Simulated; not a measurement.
# Structure of CaGe

CaGe, orthorhombic, space group Cmcm (No. 63), with a = 4.495 Å, b = 10.742 Å and c = 3.978 Å. Cell and atoms were relaxed with PBEsol.

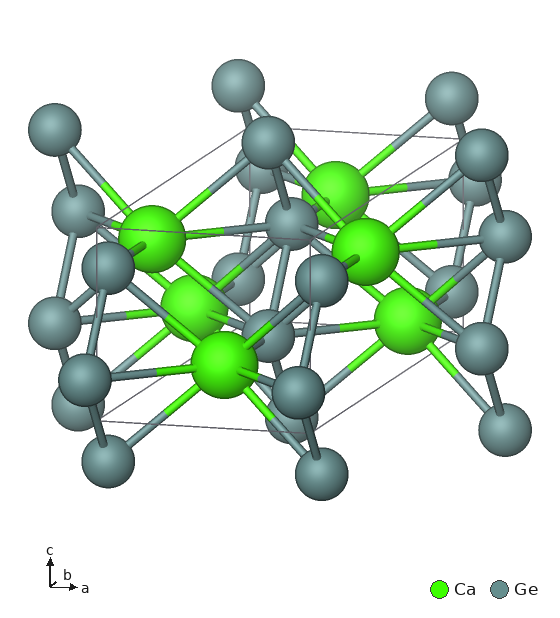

The frame is the conventional cell. Atoms beyond the cell are drawn where they complete the neighbours of those inside.

Each Ca has seven Ge neighbours, five at 3.07–3.08 Å and two at 3.21 Å. Each Ge is bound to seven Ca and two Ge. Taken together, the bonds run through the whole crystal in three dimensions.

The conventional cell holds 4 formula units in 192.1 Å³, which makes a density of 3.90 g/cm³. The structure is taken as given: this run doesn't tell whether it is the form that the compound takes at room conditions.

Cost of the run (cell relaxation, PBEsol, CaGe, 4 atoms, k-mesh 9×9×10, cutoff 420 eV): 83 s of wall time on 1 thread of Arm Neoverse V1, shared host.
